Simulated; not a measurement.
**CrCoPt2: one candidate structure**

Where does CrCoPt2 go from the start given, structure reported for this formula (P4/mmm, No. 123)?

Method: DFT PBEsol, scalar-relativistic, plane waves, PAW.

### Step 1. The structure to begin with

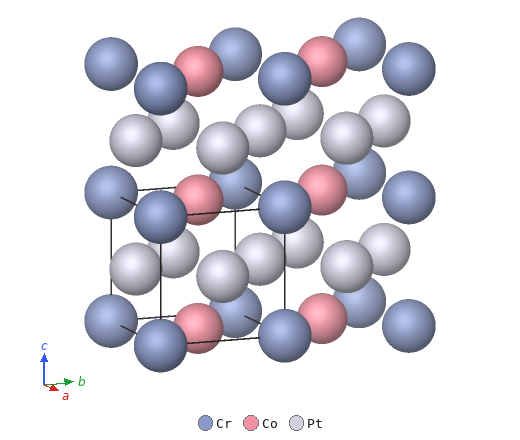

Start, viewed slightly off an axis; chromium light blue, cobalt pink, platinum light grey. 1×2×2 cells are drawn. Atoms on the faces are drawn again on the opposite ones.

Coordinates:

```cif
data_structure
_symmetry_space_group_name_H-M 'P 1'
_symmetry_Int_Tables_number 1
_cell_length_a 3.8190
_cell_length_b 3.8190
_cell_length_c 3.7460
_cell_angle_alpha 90.000
_cell_angle_beta 90.000
_cell_angle_gamma 90.000
_cell_volume 54.63
loop_
_atom_site_label
_atom_site_type_symbol
_atom_site_fract_x
_atom_site_fract_y
_atom_site_fract_z
_atom_site_occupancy
Cr1 Cr 0.00000 0.00000 0.00000 1
Co1 Co 0.50000 0.50000 0.00000 1
Pt1 Pt 0.00000 0.50000 0.50000 1
Pt2 Pt 0.50000 0.00000 0.50000 1
```

### Step 2. Probe: one point at the start

The input, input.yaml:

```yaml
crystal:
  lattice:
    - [3.819, 0.0, 0.0]
    - [0.0, 3.819, 0.0]
    - [0.0, 0.0, 3.746]
  atoms:
    - { symbol: Cr, position: [0.0, 0.0, 0.0], spin: 3.0 }
    - { symbol: Co, position: [0.5, 0.5, 0.0], spin: 3.0 }
    - { symbol: Pt, position: [0.0, 0.5, 0.5] }
    - { symbol: Pt, position: [0.5, 0.0, 0.5] }
basis:
  ecutwfc: 420
kpoints:
  mp_grid: { grid: [6, 6, 6] }
hamiltonian:
  xc: pbesol
scf:
  occupations: { method: gaussian, width: 0.1 }
  lower_state_search: "off"
output:
  forces: true
  stress: true
  eigenvalues: true
  populations: true
magnetization:
  spin_polarized: true
```

On the command line:

```sh
$ dft run input.yaml --threads 1 --pin off --max-ram 2560MiB --backend cpu --events-out ev --progress --plain --runs-dir out
```

What it wrote, cut to the lines that bear on the results:

```text
[...]
SCF converged after 50 iterations
Magnetization: 1.1608 μB (34.0804 up, 32.9196 down)
Absolute magnetization: 4.5032 μB (∫|ρ↑−ρ↓|, with the PAW one-centre terms)
Spin contamination: 1.4557 ħ² per cell (⟨S²⟩ above its minimum at these occupations)
Per-site moments (μB) at R_I (Å): [(2.591597556522608, 1.1033368184207455), (-1.3903749333838686, 1.1033368184207455), (-0.1297290160564525, 1.1033368184207455), (-0.12972901605645282, 1.1033368184207455)]
Free energy (F): -33210.472476 eV
[...]
E sigma→0 (E₀):  -33210.463112 eV
Entropy (-TS):   -0.018728 eV (-4.682 meV/atom)
Fermi energy:    20.789433 eV
[...]
--- Forces (eV/Å), atoms counted from 1 ---
  atom   1  Cr     0.00000000    -0.00000000     0.00000000
  atom   2  Co     0.00000000    -0.00000000    -0.00000000
  atom   3  Pt     0.00000000     0.00000000    -0.00000000
  atom   4  Pt     0.00000000    -0.00000000    -0.00000000
[...]
--- Stress (GPa, compression-positive) ---
       -6.972555      -0.000000      -0.000000
       -0.000000      -6.972555      -0.000000
       -0.000000      -0.000000      -8.168054
  P = ⅓ Tr σ = -7.3711 GPa (-73.711 kbar)
--- Band table (eV; the first three rows and the last of 80) ---
[...]
--- Löwdin populations: 4 sites ---
  site symbol       q [e]    m [muB]
     0     Cr     13.8879     2.7954
     1     Co     16.6507    -1.3767
     2     Pt     17.8922    -0.1489
     3     Pt     17.8922    -0.1489
  spilling = 0.010104 (of n_electrons = 67.000000)
```

Wall time 2.8 min (1 thread of Arm Neoverse V1, shared host); peak memory 0.76 GiB.

By site:

```tsv
atom	moment in the atom's sphere (μB)	Löwdin electrons
Cr1	2.59	13.89
Co2	-1.39	16.65
Pt3	-0.13	17.89
Pt4	-0.13	17.89
```

The Löwdin counts miss 0.68 of the 67 electrons, which the atomic orbitals do not span, so they are no charges.

From the probe: pressure -7.4 GPa, largest force 0.00 eV/Å, gap on this mesh none (metal). Stress or forces are large, so a loose relaxation on a coarse mesh comes first.

### Step 3. Coarse relaxation

The input, input.yaml:

```yaml
crystal:
  lattice:
    - [3.819, 0.0, 0.0]
    - [0.0, 3.819, 0.0]
    - [0.0, 0.0, 3.746]
  atoms:
    - { symbol: Cr, position: [0.0, 0.0, 0.0], spin: 2.85 }
    - { symbol: Co, position: [0.5, 0.5, 0.0], spin: -1.53 }
    - { symbol: Pt, position: [0.0, 0.5, 0.5], spin: -0.14 }
    - { symbol: Pt, position: [0.5, 0.0, 0.5], spin: -0.14 }
basis:
  ecutwfc: 420
kpoints:
  mp_grid: { grid: [4, 4, 4] }
hamiltonian:
  xc: pbesol
scf:
  occupations: { method: gaussian, width: 0.1 }
  lower_state_search: "off"
output:
  forces: true
  stress: true
  eigenvalues: true
  populations: true
magnetization:
  spin_polarized: true
relax:
  adjacent_minimum: "off"
  f_tol: 0.04
  max_steps: 70
  cell: { stress_tol: 0.4 }
```

On the command line:

```sh
$ dft run input.yaml --threads 1 --pin off --max-ram 2560MiB --backend cpu --events-out ev --progress --plain --runs-dir out
```

What it wrote:

```text
Warning: RAYON_NUM_THREADS=1 ignored (pool sized by the plan → 1); use --threads N
Engine: dft, aarch64-unknown-linux-gnu
Pseudopotentials: kind: paw
Pseudopotential: Cr, paw, valence charge 14, recommended cutoff 420 eV (normal), Cr.paw
Pseudopotential: Co, paw, valence charge 17, recommended cutoff 420 eV (normal), Co.paw
Pseudopotential: Pt, paw, valence charge 18, recommended cutoff 420 eV (normal), Pt.paw
Functional definition: PBEsol
  exchange = pbesol_x
  correlation = pbesol_c
Crystal: 4 atoms, lattice volume = 54.635 Å³
Basis set: ecut = 420 eV, 1037 PW (Γ), exchange–correlation on 54×54×54 points (8 copies of the dense FFT grid, shifted against one another)
Bands: 43, of which v1, the nominal top of the filled ones, is band 34 counted from 1 (33 counted from 0)
Symmetry: 16 space group operations
Space group: P4/mmm (ITA 123), of the structure as read, at distance tolerance 3.8e-5 Å
Magnetic group: BNS 123.339 (UNI 999), of the structure as read, at distance tolerance 3.8e-5 Å
k-points: 18 of 64
Non-local potential: Cr, projectors of the file, l = 0: 3, l = 1: 2, l = 2: 3, l = 3: 1
Non-local potential: Co, projectors of the file, l = 0: 3, l = 1: 2, l = 2: 3, l = 3: 1
Non-local potential: Pt, projectors of the file, l = 0: 3, l = 1: 2, l = 2: 2, l = 3: 1
PAW form: soft (Blöchl's): semilocal exchange-correlation on the pseudo side does not see the compensation charge
PAW frozen core: Cr, regenerated for the run's functional, and the local potential with it (the file was generated under x = pbe(κ = 0.804, μ = 0.2195149727645171), c = pbe(β = 0.06672455060314922))
PAW frozen core: Co, regenerated for the run's functional, and the local potential with it (the file was generated under x = pbe(κ = 0.804, μ = 0.2195149727645171), c = pbe(β = 0.06672455060314922))
PAW frozen core: Pt, regenerated for the run's functional, and the local potential with it (the file was generated under x = pbe(κ = 0.804, μ = 0.2195149727645171), c = pbe(β = 0.06672455060314922))
PAW one-centre angular grid: Cr, 590 points (default); XC on 64 Gauss nodes
PAW one-centre angular grid: Co, 590 points (default); XC on 64 Gauss nodes
PAW one-centre angular grid: Pt, 590 points (default); XC on 64 Gauss nodes
Initial density: superposition of atomic densities (chi_scale 0.1, normalization cell)
Starting moments: Σ|m| = 4.66 μB on 4 of 4 sites
Initial wavefunctions: pseudopotential atomic-orbital guess
Functional: x = pbesol(κ = 0.804, μ = 0.12345679012345678), c = pbesol(β = 0.046)
SCF iter   1: F=—  HF=-33218.784693 eV  |F-HF|=—  |Δ(HF+E_count)|=         —  Δρ=3.10e-1 (↑3.10e-1 ↓8.56e-2)  dr2=9.27e1  dr2_m=7.55e0  M=0.688 μB ∫|m|=1.426 μB  β_m=0.30  ethr=3.10e-3  ⟨swp⟩=5.6  Hψ=4964  notcnv=0  defer=3
preconditioner: auto → Kerker (q_TF=auto, 2.823 Å⁻¹)  [metal: Δε(μ)=0.083 eV  Ē_g=8.318 eV  σ=0.100 eV  W_gap=0.42  n_scr=18 (ndim 8)  ℏωp=29.7 eV  f_vac=0.000  D(μ)=3.25/eV (n_scr^D=26)]
spin=Collinear: Kerker preconditioning applied to the charge; magnetization (m = ρ↑ − ρ↓) channel mixes plain (no charge-response kernel on spin).
SCF iter   2: F=—  HF=-33217.655532 eV  |F-HF|=—  |Δ(HF+E_count)|=    1.13e0  Δρ=3.31e-1 (↑3.31e-1 ↓3.08e-1)  dr2=1.97e2  dr2_m=1.26e0  M=-0.427 μB ∫|m|=3.269 μB  β_m=0.30  ethr=3.10e-3  ⟨swp⟩=3.4  Hψ=3594  notcnv=0  defer=102
SCF iter   3: F=—  HF=-33212.606399 eV  |F-HF|=—  |Δ(HF+E_count)|=    5.05e0  Δρ=1.67e-1 (↑1.67e-1 ↓5.86e-2)  dr2=3.33e1  dr2_m=1.82e0  M=1.087 μB ∫|m|=2.017 μB  β_m=0.30  ethr=3.10e-3  ⟨swp⟩=3.2  Hψ=3422  notcnv=0  defer=90
SCF iter   4: F=—  HF=-33212.702834 eV  |F-HF|=—  |Δ(HF+E_count)|=   9.64e-2  Δρ=2.82e-1 (↑2.82e-1 ↓1.74e-1)  dr2=1.12e2  dr2_m=1.89e0  M=-0.174 μB ∫|m|=3.878 μB  β_m=0.30  ethr=3.10e-3  ⟨swp⟩=2.9  Hψ=3138  notcnv=0  defer=101
SCF iter   5: F=—  HF=-33210.548355 eV  |F-HF|=—  |Δ(HF+E_count)|=    2.15e0  Δρ=8.57e-2 (↑8.57e-2 ↓4.32e-2)  dr2=9.14e0  dr2_m=4.05e-1  M=1.076 μB ∫|m|=2.816 μB  β_m=0.30  ethr=3.10e-3  ⟨swp⟩=2.8  Hψ=2775  notcnv=0  defer=82
SCF iter   6: F=—  HF=-33210.364339 eV  |F-HF|=—  |Δ(HF+E_count)|=   1.84e-1  Δρ=4.22e-2 (↑4.22e-2 ↓3.55e-2)  dr2=3.44e0  dr2_m=9.70e-2  M=1.060 μB ∫|m|=3.092 μB  β_m=0.30  ethr=3.10e-3  ⟨swp⟩=2.1  Hψ=2001  notcnv=0  defer=88
SCF iter   7: F=—  HF=-33210.294129 eV  |F-HF|=—  |Δ(HF+E_count)|=   7.02e-2  Δρ=5.13e-2 (↑5.13e-2 ↓1.33e-2)  dr2=1.07e0  dr2_m=4.61e-1  M=1.063 μB ∫|m|=3.835 μB  β_m=0.30  ethr=3.10e-3  ⟨swp⟩=2.0  Hψ=1691  notcnv=0  defer=88
SCF iter   8: F=—  HF=-33210.309930 eV  |F-HF|=—  |Δ(HF+E_count)|=   1.58e-2  Δρ=2.14e-2 (↑1.57e-2 ↓2.14e-2)  dr2=8.03e-2  dr2_m=1.55e-1  M=1.044 μB ∫|m|=3.774 μB  β_m=1.00  ethr=1.60e-3  ⟨swp⟩=2.0  Hψ=1933  notcnv=0  defer=91
SCF iter   9: F=—  HF=-33210.343212 eV  |F-HF|=—  |Δ(HF+E_count)|=   3.33e-2  Δρ=1.37e-2 (↑6.90e-3 ↓1.37e-2)  dr2=2.12e-1  dr2_m=9.09e-3  M=1.073 μB ∫|m|=3.936 μB  β_m=1.00  ethr=1.20e-4  ⟨swp⟩=2.0  Hψ=1967  notcnv=0  defer=93
SCF iter  10: F=—  HF=-33210.426088 eV  |F-HF|=—  |Δ(HF+E_count)|=   8.29e-2  Δρ=3.50e-2 (↑3.50e-2 ↓1.91e-2)  dr2=1.82e0  dr2_m=3.27e-2  M=1.092 μB ∫|m|=3.754 μB  β_m=0.30  ethr=1.20e-4  ⟨swp⟩=2.1  Hψ=2159  notcnv=0  defer=93
Mixer restart at iter 10: flushing history
spin-set hold released at iteration 10 (site moments contracting): the magnetisation degrees of freedom join the quasi-Newton model from the next iteration; the mixer history was flushed
SCF iter  11: F=—  HF=-33210.640455 eV  |F-HF|=—  |Δ(HF+E_count)|=   2.14e-1  Δρ=1.00e-1 (↑1.00e-1 ↓2.77e-2)  dr2=8.27e0  dr2_m=6.75e-1  M=1.043 μB ∫|m|=4.651 μB  β_m=0.15  ethr=1.20e-4  ⟨swp⟩=2.5  Hψ=3018  notcnv=0  defer=99  recentre
SCF iter  12: F=—  HF=-33210.372858 eV  |F-HF|=—  |Δ(HF+E_count)|=   2.68e-1  Δρ=1.11e-2 (↑4.58e-3 ↓1.11e-2)  dr2=1.61e-1  dr2_m=7.56e-3  M=1.080 μB ∫|m|=4.042 μB  β_m=0.21  ethr=1.20e-4  ⟨swp⟩=2.0  Hψ=3109  notcnv=0  defer=93
SCF iter  13: F=—  HF=-33210.381332 eV  |F-HF|=—  |Δ(HF+E_count)|=   8.47e-3  Δρ=1.43e-2 (↑1.43e-2 ↓6.17e-3)  dr2=4.06e-2  dr2_m=4.55e-2  M=1.072 μB ∫|m|=4.223 μB  β_m=0.17  ethr=1.20e-4  ⟨swp⟩=1.4  Hψ=1606  notcnv=0  defer=87
SCF iter  14: F=—  HF=-33210.391706 eV  |F-HF|=—  |Δ(HF+E_count)|=   1.04e-2  Δρ=1.64e-2 (↑1.64e-2 ↓4.02e-3)  dr2=7.63e-2  dr2_m=4.81e-2  M=1.070 μB ∫|m|=4.318 μB  β_m=0.52  ethr=6.06e-5  ⟨swp⟩=1.0  Hψ=1458  notcnv=0  defer=87
SCF iter  15: F=—  HF=-33210.408259 eV  |F-HF|=—  |Δ(HF+E_count)|=   1.66e-2  Δρ=8.72e-3 (↑8.72e-3 ↓3.07e-3)  dr2=4.50e-2  dr2_m=6.61e-3  M=1.086 μB ∫|m|=4.470 μB  β_m=0.63  ethr=6.06e-5  ⟨swp⟩=2.1  Hψ=1906  notcnv=0  defer=87
SCF iter  16: F=—  HF=-33210.407993 eV  |F-HF|=—  |Δ(HF+E_count)|=   2.66e-4  Δρ=2.10e-3 (↑2.01e-3 ↓2.10e-3)  dr2=4.19e-3  dr2_m=1.14e-3  M=1.092 μB ∫|m|=4.606 μB  β_m=0.69  ethr=6.06e-5  ⟨swp⟩=2.0  Hψ=1986  notcnv=0  defer=87
SCF iter  17: F=—  HF=-33210.408784 eV  |F-HF|=—  |Δ(HF+E_count)|=   7.91e-4  Δρ=1.40e-3 (↑1.40e-3 ↓1.12e-3)  dr2=2.36e-3  dr2_m=2.63e-4  M=1.092 μB ∫|m|=4.578 μB  β_m=0.85  ethr=6.25e-6  ⟨swp⟩=1.1  Hψ=1624  notcnv=0  defer=87
SCF iter  18: F=—  HF=-33210.409045 eV  |F-HF|=—  |Δ(HF+E_count)|=   2.61e-4  Δρ=3.65e-4 (↑3.65e-4 ↓2.71e-4)  dr2=1.39e-4  dr2_m=1.23e-5  M=1.092 μB ∫|m|=4.553 μB  β_m=0.92  ethr=3.52e-6  ⟨swp⟩=1.3  Hψ=1468  notcnv=0  defer=87
SCF iter  19: F=—  HF=-33210.409059 eV  |F-HF|=—  |Δ(HF+E_count)|=   1.42e-5  Δρ=9.28e-5 (↑9.28e-5 ↓2.91e-5)  dr2=4.75e-6  dr2_m=7.64e-7  M=1.092 μB ∫|m|=4.545 μB  β_m=0.96  ethr=2.07e-7  ⟨swp⟩=1.6  Hψ=1546  notcnv=0  defer=88
SCF iter  20: F=—  HF=-33210.409066 eV  |F-HF|=—  |Δ(HF+E_count)|=   7.39e-6  Δρ=1.14e-4 (↑1.14e-4 ↓4.53e-5)  dr2=1.13e-5  dr2_m=6.30e-7  M=1.092 μB ∫|m|=4.544 μB  β_m=0.96  ethr=7.09e-9  ⟨swp⟩=2.0  Hψ=1843  notcnv=0  defer=88
iter 21 did not close the SCF: its close was put off until two iterations running show no level that it waits for move by more than its bar (scf_convergence_deferred on its scf_iter line)
SCF iter  21: F=-33210.409066 eV  HF=-33210.409066 eV  |F-HF|=4.86e-8  |Δ(HF+E_count)|=   5.72e-7  Δρ=1.12e-5 (↑1.12e-5 ↓4.28e-6)  dr2=5.41e-8  dr2_m=1.30e-8  M=1.092 μB ∫|m|=4.544 μB  β_m=0.93  ethr=1.49e-10  ⟨swp⟩=8.7  Hψ=6699  notcnv=0
SCF iter  22: F=—  HF=-33210.409066 eV  |F-HF|=—  |Δ(HF+E_count)|=   2.83e-8  Δρ=3.26e-5 (↑3.26e-5 ↓9.65e-6)  dr2=9.16e-7  dr2_m=6.81e-8  M=1.092 μB ∫|m|=4.543 μB  β_m=0.94  ethr=8.08e-11  ⟨swp⟩=2.0  Hψ=2586  notcnv=0  recentre
SCF iter  23: F=—  HF=-33210.409066 eV  |F-HF|=—  |Δ(HF+E_count)|=   2.18e-8  Δρ=1.26e-5 (↑1.26e-5 ↓4.41e-6)  dr2=1.40e-7  dr2_m=1.71e-8  M=1.092 μB ∫|m|=4.544 μB  β_m=0.70  ethr=8.08e-11  ⟨swp⟩=2.0  Hψ=2199  notcnv=0
SCF iter  24: F=-33210.409066 eV  HF=-33210.409066 eV  |F-HF|=9.46e-10  |Δ(HF+E_count)|=   1.20e-8  Δρ=1.26e-6 (↑1.26e-6 ↓8.45e-7)  dr2=1.78e-9  dr2_m=1.98e-10  M=1.092 μB ∫|m|=4.544 μB  ethr=8.08e-11  ⟨swp⟩=3.1  Hψ=3840  notcnv=0
SCF 1 converged in 24 iterations: F = -33210.409066 eV  dr2 = 1.78e-9
relax step   1: F+E_penalty+E_count = -33210.40906580 eV  Δ(F+E_penalty+E_count) = +0.000e0 eV  max|allowed force component| = 3.140e-28 eV/Å  Δτ_max = 0.0000 Å  P = -6.803 GPa  Ω = 54.635 Å³  (24 SCF iters, dr2 threshold 1.00e-7 eV, accepted)
[... 25 lines left out ...]
relax step   2: F+E_penalty+E_count = -33210.43949367 eV  Δ(F+E_penalty+E_count) = -3.043e-2 eV  max|allowed force component| = 1.286e-28 eV/Å  Δτ_max = 0.0000 Å  P = +3.690 GPa  Ω = 52.181 Å³  energy of the carried Pulay correction = +1.490e-3 eV  (14 SCF iters, dr2 threshold 4.00e-7 eV, accepted)
[... 18 lines left out ...]
relax step   3: F+E_penalty+E_count = -33210.44787216 eV  Δ(F+E_penalty+E_count) = -8.378e-3 eV  max|allowed force component| = 6.308e-29 eV/Å  Δτ_max = 0.0000 Å  P = -0.213 GPa  Ω = 53.017 Å³  energy of the carried Pulay correction = +9.730e-4 eV  (10 SCF iters, dr2 threshold 4.00e-7 eV, accepted)
[... 14 lines left out ...]
relax step   4: F+E_penalty+E_count = -33210.44698943 eV  Δ(F+E_penalty+E_count) = +8.827e-4 eV  max|allowed force component| = 1.346e-29 eV/Å  Δτ_max = 0.0000 Å  P = -0.222 GPa  Ω = 53.017 Å³  stress off target by 2.39e-1 GPa  SCF on the basis re-selected at this cell (its energy is not comparable with the rows above)  (8 SCF iters)
basis re-selected at this cell: Δ(F+E_penalty+E_count) = +8.827e-4 eV, ΔP = -0.009 GPa vs the last step (what re-selecting the basis moved, of the pressure what is left beyond the Pulay correction that the steps carried, after the strain that the cell walked since its last selection, with what the two solves' SCF thresholds leave and, on support functions, any second-order correction that the steps lacked; it is no measure of the basis error at this ecutwfc). The dense FFT grid was sized anew with the basis: this SCF ran on 27×27×25 points, the steps before it on 27×27×27, so part of this shift can come from that change (see relax.cell in the input reference). This SCF's stress stands 2.39e-1 GPa from its target on what of the cell is left free (relax.cell.stress_tol is 4.00e-1 GPa) and its largest allowed force component is 1.35e-29 eV/Å (relax.f_tol is 4.00e-2 eV/Å): within both
SCF converged after 8 iterations
Magnetization: 1.0657 μB (34.0329 up, 32.9671 down)
Absolute magnetization: 4.3492 μB (∫|ρ↑−ρ↓|, with the PAW one-centre terms)
Spin contamination: 1.4024 ħ² per cell (⟨S²⟩ above its minimum at these occupations)
Per-site moments (μB) at R_I (Å): [(2.4681045552602403, 1.0909700239411713), (-1.4128097724957087, 1.0909700239411713), (-0.09720592920358641, 1.0909700239411713), (-0.09720592920358596, 1.0909700239411713)]
Free energy (F): -33210.446989 eV
Harris-Foulkes:  -33210.446989 eV  (|F-HF|=6.77e-10)
Internal energy: -33210.420860 eV  (E = F + TS)
E sigma→0 (E₀):  -33210.433925 eV
Entropy (-TS):   -0.026129 eV (-6.532 meV/atom)
Fermi energy:    21.622626 eV
--- Per-component energies (eV) ---
  E_band       = -653.628295
  E_kinetic    = 2071.965280
  E_local      = -7062.516899  (includes V_loc(G=0)·N_el)
  E_nonlocal   = 942.915723
  E_hartree    = 2846.258764
  E_xc         = -818.310091
  E_vxc        = -988.544263  (∫ρ·V_xc dr)
  E_paw        = -21283.665721  (= ΣΔE_a)
  E_vpaw       = -1309.965688  (= ΣTr[D̂ρ^β])
  E_aug_tail   = 0.000737  (compensation charges beyond the density's cutoff)
  E_ewald      = -9907.991034
  E_core_change = 0.922381  (= ΣΔE_core)
  E_smearing   = -0.026129  (= −TS)
  E_closure    = 0.000000  (closes the sum)
  Σ components = -33210.446989   (vs F -33210.446989, Δ=0.00e0)
--- Forces (eV/Å), atoms counted from 1 ---
  atom   1  Cr     0.00000000     0.00000000     0.00000000
  atom   2  Co     0.00000000    -0.00000000     0.00000000
  atom   3  Pt    -0.00000000     0.00000000     0.00000000
  atom   4  Pt     0.00000000    -0.00000000     0.00000000
  max |Σ_I F_I| component: 2.50e-29 eV/Å
--- Stress (GPa, compression-positive) ---
       -0.213687      -0.000000      -0.000000
       -0.000000      -0.213687      -0.000000
       -0.000000      -0.000000      -0.238665
  P = ⅓ Tr σ = -0.2220 GPa (-2.220 kbar)
--- Band table (eV; the first three rows and the last of 36) ---
  k-point 0 ↑: bands = ["-77.4760", "-77.4398", "-72.3913", "-51.2276", "-35.8502", "-35.8502", "-35.8206", "-31.8079", "-31.8079", "-31.6277", "-31.5575", "-31.4780", "-31.4780", "-22.6913", "-22.6778", "-22.6778", "11.4971", "14.1733", "14.9396", "14.9708", "15.6707", "15.6707", "15.7396", "18.4969", "18.4969", "19.5444", "20.2486", "20.8670", "21.8796", "21.9344", "21.9381", "22.1617", "22.2682", "22.4020", "22.4020", "22.5047", "22.5047", "23.1579", "23.1579", "23.7463", "29.9633", "31.8581", "32.9615"]
[... 3 lines left out ...]
--- Relaxed structure (3 steps of the walk, 3 accepted, 1 SCFs on fresh bases) ---
  F+E_penalty+E_count = -33210.44698943 eV   max|allowed force component| = 1.346e-29 eV/Å   (the final SCF, on the basis selected at the relaxed cell)
  cell:  # Å, volume = 53.0170 Å³
    - [3.791141873922662, -9.691800185042076e-34, 1.5506880296067324e-33]
    - [-9.691800185042076e-34, 3.791141873922662, 9.691800185042076e-34]
    - [1.9013083787990376e-33, 9.506541893995188e-34, 3.6887124787976218]
  atoms:
    - { symbol: Cr, position: [-1.7571778345049162e-34, 3.6995291179374805e-34, 1.138591484923542e-34] }
    - { symbol: Co, position: [0.5, 0.5, -1.1303071680891298e-34] }
    - { symbol: Pt, position: [2.6003080062180426e-35, 0.5, 0.5000000000000001] }
    - { symbol: Pt, position: [0.5, -4.164432670564341e-34, 0.5000000000000001] }
--- Löwdin populations: 4 sites ---
  site symbol       q [e]    m [muB]
     0     Cr     13.8949     2.6582
     1     Co     16.6434    -1.4000
     2     Pt     17.8763    -0.1140
     3     Pt     17.8763    -0.1140
  spilling = 0.010583 (of n_electrons = 67.000000)
```

Wall time 37 s (1 thread of Arm Neoverse V1, shared host); peak memory 0.38 GiB.

Relaxation path:

```csv
step,energy from step 1 (eV/cell),largest force component (eV/Å),pressure (GPa),volume (Å³)
1,0.0000,0.0000,-6.80,54.63
2,-0.0304,0.0000,3.69,52.18
3,-0.0388,0.0000,-0.21,53.02
4,-0.0379,0.0000,-0.22,53.02
```

Step 1 is the start. Step 4 repeats the geometry before it on a plane-wave basis chosen anew for that cell, so its energy need not be comparable with the rows above.

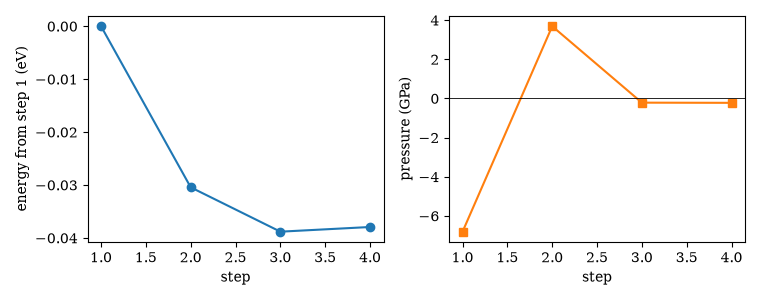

Energy and pressure along the relaxation.

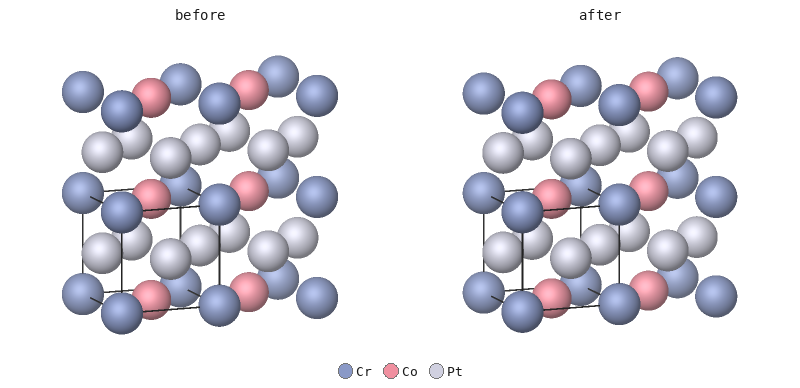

The structure before (left) and after (right) the relaxation, drawn at the same scale. The change is too small to see at this scale.

|  | before | after | change |
| --- | --- | --- | --- |
| a (Å) | 3.819 | 3.791 | -0.7 % |
| b (Å) | 3.819 | 3.791 | -0.7 % |
| c (Å) | 3.746 | 3.689 | -1.5 % |
| volume (Å³/atom) | 13.66 | 13.25 | -3.0 % |
| shortest distance (Å) | 2.675 | 2.645 | -1.1 % |
| space group (0.01 Å) | P4/mmm | P4/mmm | same |

Forces and stress were held to the start's 16 operations: a distortion of lower symmetry was not tested.

Site by site:

```tsv
atom	moment in the atom's sphere (μB)	Löwdin electrons
Cr1	2.47	13.89
Co2	-1.41	16.64
Pt3	-0.10	17.88
Pt4	-0.10	17.88
```

The Löwdin counts miss 0.71 of the 67 electrons, which the atomic orbitals do not span, so they are no charges.

(Continued in part 2 of 4.)
